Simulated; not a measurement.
**NaC (quartet): PBE, r2SCAN, PBE0, B3LYP, wB97M-V, B2PLYP over vertical spin and charge gaps, cc-pVTZ**

Aim: run NaC (quartet) with these functionals over vertical spin and charge gaps, and hold them against the top wave-function level at the same points.

Computed with an electronic-structure code, Gaussian basis. Level: cc-pVTZ, all electrons in the functionals, frozen cores in the correlation of double hybrids and RPA.

Plan: PBE, r2SCAN, PBE0, B3LYP, wB97M-V, B2PLYP, at charge 0, quartet; charge 0, doublet; charge 0, sextet; charge 1, triplet; charge 1, quintet.

30 further runs of the same task are left out: 11 for a known fault of the program, 9 that didn't finish, 10 set aside as unsound or not needed. Runs told in other sessions of the task aren't counted.

### 1 The geometry

The geometry is a PBE0/def2-TZVP stationary point (not a proven minimum).

2 atoms, charge 0, spin multiplicity 4.

Atoms are counted from 1 here; the program's logs count them from 0.

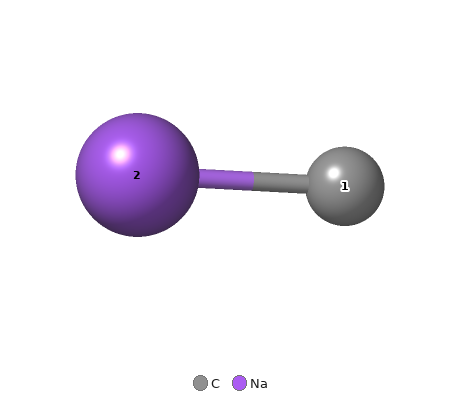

The structure; carbon grey, sodium purple; atoms are numbered from 1 in the order of the file.

No dispersion term is added; wB97M-V holds VV10 nonlocal correlation. B3LYP takes the VWN-RPA correlation.

The geometry shown and the zero of energy belong to the point charge 0, quartet. The yardstick, FCI, and other wave-function levels (R restricted, U unrestricted, valence and pair active spaces) come from earlier runs.

### 2 PBE, charge 0, quartet

File in.yaml:

```yaml
crystal:
  periodic: [false, false, false]
  atoms:
    - {symbol: C, position_ang: [0.000000, 0.000000, 0.000000]}
    - {symbol: Na, position_ang: [0.000000, 0.000000, 2.228800]}
basis:
  gaussian: {orbitals: cc-pVTZ}
magnetization: {spin_polarized: true, initial_magnetization: 3}
hamiltonian: {xc: {name: PBE}}
output: {orbitals: {seedname: orbitals}}
```

The run is started by

```console
$ dft run in.yaml --threads 1 --pin off --events-out ev --progress --plain --max-ram 2393MiB
```

The program printed, cut to the lines that bear on the results:

```text
Functional definition: PBE
  name "PBE"
  cite "Perdew, Burke & Ernzerhof, Phys. Rev. Lett. 77, 3865 (1996) doi:10.1103/PhysRevLett.77.3865"
  parent pbe
[...]
428 factors; their error is unknown
[...]
mean field -5443.32942555 eV, -200.0386667678 hartree, gradient 6.4e-5 eV, S^2 3.752170; 0 other end points of the search recorded, 0 dependent functions left out
reference -5443.32950672 eV, -200.0386697509 hartree; 10, 7 occupied and 54, 57 virtual orbitals, 428 factors
Total energy: -5443.32950672 eV, -200.0386697509 hartree
```

Run time: 1.8 s. Hardware: 1 thread of Arm Neoverse V1, shared host.

From the report: ⟨S²⟩ of the determinant 3.752 (pure quartet: 3.75).

### 3 PBE, charge 0, doublet

Edit in.yaml of step 2 so:

```diff
@@ -7,3 +7,3 @@
   gaussian: {orbitals: cc-pVTZ}
-magnetization: {spin_polarized: true, initial_magnetization: 3}
+magnetization: {spin_polarized: true, initial_magnetization: 1}
 hamiltonian: {xc: {name: PBE}}
```

Same command.

The program printed, cut to the lines that bear on the results:

```text
Functional definition: PBE
  name "PBE"
  cite "Perdew, Burke & Ernzerhof, Phys. Rev. Lett. 77, 3865 (1996) doi:10.1103/PhysRevLett.77.3865"
  parent pbe
[...]
428 factors; their error is unknown
[...]
mean field -5442.78143675 eV, -200.0185285508 hartree, gradient 9.4e-6 eV, S^2 1.692933; 20 other end points of the search recorded, 0 dependent functions left out
reference -5442.78150920 eV, -200.0185312131 hartree; 9, 8 occupied and 55, 56 virtual orbitals, 428 factors
Total energy: -5442.78150920 eV, -200.0185312131 hartree
```

Wall time 20 s (1 thread of Arm Neoverse V1, shared host).

From the report: ⟨S²⟩ of the determinant 1.693 (pure doublet: 0.75). The determinant of PBE (⟨S²⟩ 1.69) is far from a pure spin state, so its energy mixes those of several spin states; that is harmless only where they are near-degenerate.

From charge 0, quartet: +52.9 kJ/mol.

### 4 PBE, charge 0, sextet

Edit in.yaml of step 3 so:

```diff
@@ -7,3 +7,3 @@
   gaussian: {orbitals: cc-pVTZ}
-magnetization: {spin_polarized: true, initial_magnetization: 1}
+magnetization: {spin_polarized: true, initial_magnetization: 5}
 hamiltonian: {xc: {name: PBE}}
```

The command is unchanged.

The program printed, cut to the lines that bear on the results:

```text
Functional definition: PBE
  name "PBE"
  cite "Perdew, Burke & Ernzerhof, Phys. Rev. Lett. 77, 3865 (1996) doi:10.1103/PhysRevLett.77.3865"
  parent pbe
[...]
428 factors; their error is unknown
[...]
mean field -5436.35055108 eV, -199.7821978613 hartree, gradient 2.2e-5 eV, S^2 8.750030; 0 other end points of the search recorded, 0 dependent functions left out
reference -5436.35059684 eV, -199.7821995429 hartree; 11, 6 occupied and 53, 58 virtual orbitals, 428 factors
Total energy: -5436.35059684 eV, -199.7821995429 hartree
```

It took 1.8 s on 1 thread of Arm Neoverse V1, shared host.

From the report: ⟨S²⟩ of the determinant 8.750 (pure sextet: 8.75).

From charge 0, quartet: +673.4 kJ/mol.

### 5 PBE, charge 1, triplet

Edit in.yaml of step 4 so:

```diff
@@ -7,3 +7,4 @@
   gaussian: {orbitals: cc-pVTZ}
-magnetization: {spin_polarized: true, initial_magnetization: 5}
+total_charge: 1
+magnetization: {spin_polarized: true, initial_magnetization: 2}
 hamiltonian: {xc: {name: PBE}}
```

Same command.

The program printed, cut to the lines that bear on the results:

```text
Functional definition: PBE
  name "PBE"
  cite "Perdew, Burke & Ernzerhof, Phys. Rev. Lett. 77, 3865 (1996) doi:10.1103/PhysRevLett.77.3865"
  parent pbe
[...]
428 factors; their error is unknown
[...]
mean field -5435.93587065 eV, -199.7669586367 hartree, gradient 1.3e-5 eV, S^2 2.002581; 8 other end points of the search recorded, 0 dependent functions left out
reference -5435.93592343 eV, -199.7669605763 hartree; 9, 7 occupied and 55, 57 virtual orbitals, 428 factors
Total energy: -5435.93592343 eV, -199.7669605763 hartree
```

Run time: 4.2 s. Hardware: 1 thread of Arm Neoverse V1, shared host.

From the report: ⟨S²⟩ of the determinant 2.003 (pure triplet: 2.00).

From charge 0, quartet: +713.4 kJ/mol.

### 6 PBE, charge 1, quintet

Edit in.yaml of step 5 so:

```diff
@@ -8,3 +8,3 @@
 total_charge: 1
-magnetization: {spin_polarized: true, initial_magnetization: 2}
+magnetization: {spin_polarized: true, initial_magnetization: 4}
 hamiltonian: {xc: {name: PBE}}
```

The command is unchanged.

The program printed, cut to the lines that bear on the results:

```text
Functional definition: PBE
  name "PBE"
  cite "Perdew, Burke & Ernzerhof, Phys. Rev. Lett. 77, 3865 (1996) doi:10.1103/PhysRevLett.77.3865"
  parent pbe
[...]
428 factors; their error is unknown
[...]
mean field -5431.56405542 eV, -199.6062973905 hartree, gradient 9.5e-6 eV, S^2 6.000018; 0 other end points of the search recorded, 0 dependent functions left out
reference -5431.56411017 eV, -199.6062994022 hartree; 10, 6 occupied and 54, 58 virtual orbitals, 428 factors
Total energy: -5431.56411017 eV, -199.6062994022 hartree
```

Run time: 1.6 s. Hardware: 1 thread of Arm Neoverse V1, shared host.

From the report: ⟨S²⟩ of the determinant 6.000 (pure quintet: 6.00).

From charge 0, quartet: +1135.2 kJ/mol.

### 7 r2SCAN, charge 0, quartet

File in.yaml:

```yaml
crystal:
  periodic: [false, false, false]
  atoms:
    - {symbol: C, position_ang: [0.000000, 0.000000, 0.000000]}
    - {symbol: Na, position_ang: [0.000000, 0.000000, 2.228800]}
basis:
  gaussian: {orbitals: cc-pVTZ}
magnetization: {spin_polarized: true, initial_magnetization: 3}
hamiltonian: {xc: {name: r2SCAN}}
```

The command is unchanged.

The program printed, cut to the lines that bear on the results:

```text
Functional definition: r2SCAN
  name "r2SCAN"
  cite "Furness, Kaplan, Ning, Perdew & Sun, J. Phys. Chem. Lett. 11, 8208 (2020) doi:10.1021/acs.jpclett.0c02405"
  cite "Furness, Kaplan, Ning, Perdew & Sun, J. Phys. Chem. Lett. 11, 9248 (2020) doi:10.1021/acs.jpclett.0c03077"
  parent r2scan
[...]
428 factors; their error is unknown
[...]
mean field -5446.69086354 eV, -200.1621973353 hartree, gradient 5.3e-5 eV, S^2 3.753854; 0 other end points of the search recorded, 0 dependent functions left out
reference -5446.69091176 eV, -200.1621991073 hartree; 10, 7 occupied and 54, 57 virtual orbitals, 428 factors
Total energy: -5446.69091176 eV, -200.1621991073 hartree
```

Wall time 3.1 s (1 thread of Arm Neoverse V1, shared host).

From the report: ⟨S²⟩ of the determinant 3.754 (pure quartet: 3.75).

### 8 r2SCAN, charge 0, doublet

Edit in.yaml of step 7 so:

```diff
@@ -7,3 +7,3 @@
   gaussian: {orbitals: cc-pVTZ}
-magnetization: {spin_polarized: true, initial_magnetization: 3}
+magnetization: {spin_polarized: true, initial_magnetization: 1}
 hamiltonian: {xc: {name: r2SCAN}}
```

Same command.

The program printed, cut to the lines that bear on the results:

```text
Functional definition: r2SCAN
  name "r2SCAN"
  cite "Furness, Kaplan, Ning, Perdew & Sun, J. Phys. Chem. Lett. 11, 8208 (2020) doi:10.1021/acs.jpclett.0c02405"
  cite "Furness, Kaplan, Ning, Perdew & Sun, J. Phys. Chem. Lett. 11, 9248 (2020) doi:10.1021/acs.jpclett.0c03077"
  parent r2scan
[...]
428 factors; their error is unknown
[...]
mean field -5446.07078510 eV, -200.1394098729 hartree, gradient 9.6e-6 eV, S^2 1.740435; 19 other end points of the search recorded, 0 dependent functions left out
reference -5446.07083641 eV, -200.1394117587 hartree; 9, 8 occupied and 55, 56 virtual orbitals, 428 factors
Total energy: -5446.07083641 eV, -200.1394117587 hartree
```

Wall time 34 s (1 thread of Arm Neoverse V1, shared host).

From the report: ⟨S²⟩ of the determinant 1.740 (pure doublet: 0.75). The determinant of r2SCAN (⟨S²⟩ 1.74) is far from a pure spin state, so its energy mixes those of several spin states; that is harmless only where they are near-degenerate.

From charge 0, quartet: +59.8 kJ/mol.

### 9 r2SCAN, charge 0, sextet

Edit in.yaml of step 8 so:

```diff
@@ -7,3 +7,3 @@
   gaussian: {orbitals: cc-pVTZ}
-magnetization: {spin_polarized: true, initial_magnetization: 1}
+magnetization: {spin_polarized: true, initial_magnetization: 5}
 hamiltonian: {xc: {name: r2SCAN}}
```

Same command.

The program printed, cut to the lines that bear on the results:

```text
Functional definition: r2SCAN
  name "r2SCAN"
  cite "Furness, Kaplan, Ning, Perdew & Sun, J. Phys. Chem. Lett. 11, 8208 (2020) doi:10.1021/acs.jpclett.0c02405"
  cite "Furness, Kaplan, Ning, Perdew & Sun, J. Phys. Chem. Lett. 11, 9248 (2020) doi:10.1021/acs.jpclett.0c03077"
  parent r2scan
[...]
428 factors; their error is unknown
[...]
mean field -5440.22952569 eV, -199.9247475491 hartree, gradient 5.1e-5 eV, S^2 8.750073; 0 other end points of the search recorded, 0 dependent functions left out
reference -5440.22955719 eV, -199.9247487069 hartree; 11, 6 occupied and 53, 58 virtual orbitals, 428 factors
Total energy: -5440.22955719 eV, -199.9247487069 hartree
```

Run time: 2.7 s. Hardware: 1 thread of Arm Neoverse V1, shared host.

From the report: ⟨S²⟩ of the determinant 8.750 (pure sextet: 8.75).

From charge 0, quartet: +623.4 kJ/mol.

### 10 r2SCAN, charge 1, triplet

Edit in.yaml of step 9 so:

```diff
@@ -7,3 +7,4 @@
   gaussian: {orbitals: cc-pVTZ}
-magnetization: {spin_polarized: true, initial_magnetization: 5}
+total_charge: 1
+magnetization: {spin_polarized: true, initial_magnetization: 2}
 hamiltonian: {xc: {name: r2SCAN}}
```

The command is unchanged.

The program printed, cut to the lines that bear on the results:

```text
Functional definition: r2SCAN
  name "r2SCAN"
  cite "Furness, Kaplan, Ning, Perdew & Sun, J. Phys. Chem. Lett. 11, 8208 (2020) doi:10.1021/acs.jpclett.0c02405"
  cite "Furness, Kaplan, Ning, Perdew & Sun, J. Phys. Chem. Lett. 11, 9248 (2020) doi:10.1021/acs.jpclett.0c03077"
  parent r2scan
[...]
428 factors; their error is unknown
[...]
mean field -5439.41223218 eV, -199.8947125666 hartree, gradient 1.4e-5 eV, S^2 2.005817; 6 other end points of the search recorded, 0 dependent functions left out
reference -5439.41224739 eV, -199.8947131256 hartree; 9, 7 occupied and 55, 57 virtual orbitals, 428 factors
Total energy: -5439.41224739 eV, -199.8947131256 hartree
```

Run time: 12 s. Hardware: 1 thread of Arm Neoverse V1, shared host.

From the report: ⟨S²⟩ of the determinant 2.006 (pure triplet: 2.00).

From charge 0, quartet: +702.3 kJ/mol.

### 11 r2SCAN, charge 1, quintet

Edit in.yaml of step 10 so:

```diff
@@ -8,3 +8,3 @@
 total_charge: 1
-magnetization: {spin_polarized: true, initial_magnetization: 2}
+magnetization: {spin_polarized: true, initial_magnetization: 4}
 hamiltonian: {xc: {name: r2SCAN}}
```

Same command.

The program printed, cut to the lines that bear on the results:

```text
Functional definition: r2SCAN
  name "r2SCAN"
  cite "Furness, Kaplan, Ning, Perdew & Sun, J. Phys. Chem. Lett. 11, 8208 (2020) doi:10.1021/acs.jpclett.0c02405"
  cite "Furness, Kaplan, Ning, Perdew & Sun, J. Phys. Chem. Lett. 11, 9248 (2020) doi:10.1021/acs.jpclett.0c03077"
  parent r2scan
[...]
428 factors; their error is unknown
[...]
mean field -5435.59655420 eV, -199.7544889870 hartree, gradient 7.8e-6 eV, S^2 6.000036; 0 other end points of the search recorded, 0 dependent functions left out
reference -5435.59657007 eV, -199.7544895704 hartree; 10, 6 occupied and 54, 58 virtual orbitals, 428 factors
Total energy: -5435.59657007 eV, -199.7544895704 hartree
```

It took 2.5 s on 1 thread of Arm Neoverse V1, shared host.

From the report: ⟨S²⟩ of the determinant 6.000 (pure quintet: 6.00).

From charge 0, quartet: +1070.4 kJ/mol.

### 12 PBE0, charge 0, quartet

File in.yaml:

```yaml
crystal:
  periodic: [false, false, false]
  atoms:
    - {symbol: C, position_ang: [0.000000, 0.000000, 0.000000]}
    - {symbol: Na, position_ang: [0.000000, 0.000000, 2.228800]}
basis:
  gaussian: {orbitals: cc-pVTZ}
magnetization: {spin_polarized: true, initial_magnetization: 3}
hamiltonian: {xc: {name: PBE0}}
output: {orbitals: {seedname: orbitals}}
```

Same command.

The program printed, cut to the lines that bear on the results:

```text
Functional definition: PBE0
  name "PBE0"
  cite "Adamo & Barone, J. Chem. Phys. 110, 6158 (1999) doi:10.1063/1.478522"
  cite "Perdew, Burke & Ernzerhof, Phys. Rev. Lett. 77, 3865 (1996) doi:10.1103/PhysRevLett.77.3865"
  parent pbe
[...]
440 factors; their error is unknown
[...]
mean field -5443.88166079 eV, -200.0589610386 hartree, gradient 7.5e-6 eV, S^2 3.752230; 0 other end points of the search recorded, 0 dependent functions left out
reference -5443.88172380 eV, -200.0589633541 hartree; 10, 7 occupied and 54, 57 virtual orbitals, 440 factors
Total energy: -5443.88172380 eV, -200.0589633541 hartree
```

Run time: 1.4 s. Hardware: 1 thread of Arm Neoverse V1, shared host.

From the report: ⟨S²⟩ of the determinant 3.752 (pure quartet: 3.75).

The fields below are evaluated on a grid from the run's orbitals.

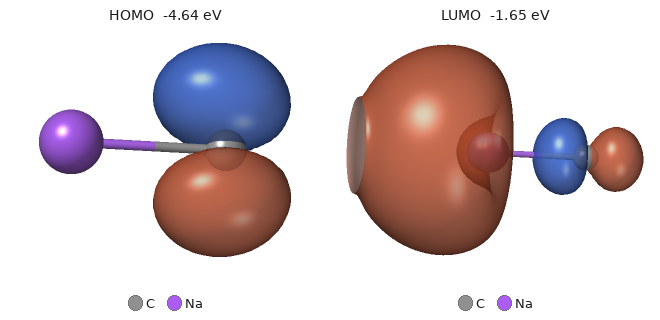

PBE0/cc-pVTZ orbitals (alpha spin) near the gap, drawn at the value that encloses 70 % of each; the two colours are the two signs. The LUMO is diffuse and is cut off by the edge of the grid.

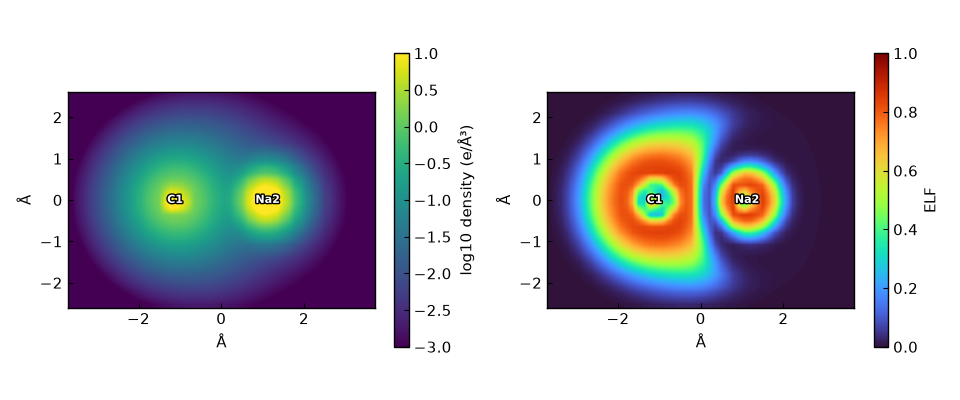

Density (left) and ELF (right) in a plane through or near 2 of the atoms.

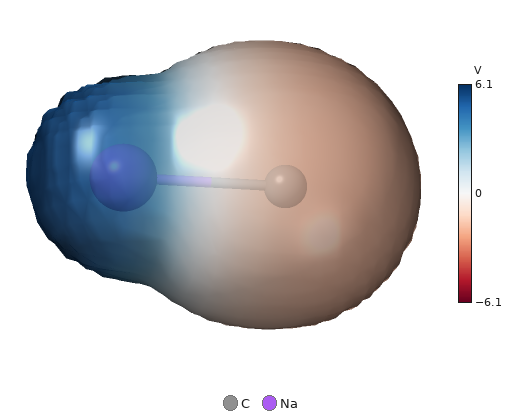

The potential that a unit positive charge feels on the 0.002 e/bohr³ surface, from -2.10 V near C1 to 6.10 V near Na2.

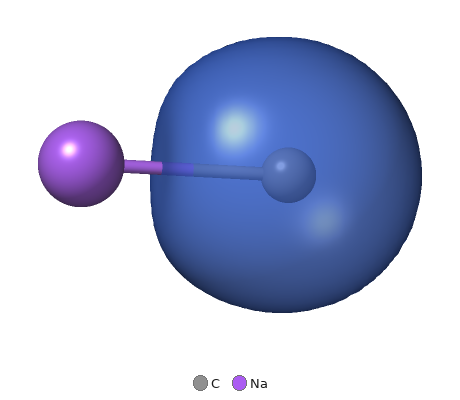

Spin density at ±0.04 e/Å³ (alpha excess blue, beta excess red).

### 13 PBE0, charge 0, doublet

Edit in.yaml of step 12 so:

```diff
@@ -7,3 +7,3 @@
   gaussian: {orbitals: cc-pVTZ}
-magnetization: {spin_polarized: true, initial_magnetization: 3}
+magnetization: {spin_polarized: true, initial_magnetization: 1}
 hamiltonian: {xc: {name: PBE0}}
```

Same command.

The program printed, cut to the lines that bear on the results:

```text
Functional definition: PBE0
  name "PBE0"
  cite "Adamo & Barone, J. Chem. Phys. 110, 6158 (1999) doi:10.1063/1.478522"
  cite "Perdew, Burke & Ernzerhof, Phys. Rev. Lett. 77, 3865 (1996) doi:10.1103/PhysRevLett.77.3865"
  parent pbe
[...]
440 factors; their error is unknown
[...]
mean field -5443.26245083 eV, -200.0362054923 hartree, gradient 2.2e-6 eV, S^2 1.716962; 8 other end points of the search recorded, 0 dependent functions left out
reference -5443.26250657 eV, -200.0362075406 hartree; 9, 8 occupied and 55, 56 virtual orbitals, 440 factors
Total energy: -5443.26250657 eV, -200.0362075406 hartree
```

It took 7 s on 1 thread of Arm Neoverse V1, shared host.

From the report: ⟨S²⟩ of the determinant 1.717 (pure doublet: 0.75). The determinant of PBE0 (⟨S²⟩ 1.72) is far from a pure spin state, so its energy mixes those of several spin states; that is harmless only where they are near-degenerate.

From charge 0, quartet: +59.7 kJ/mol.

(Continued in part 2 of 3.)
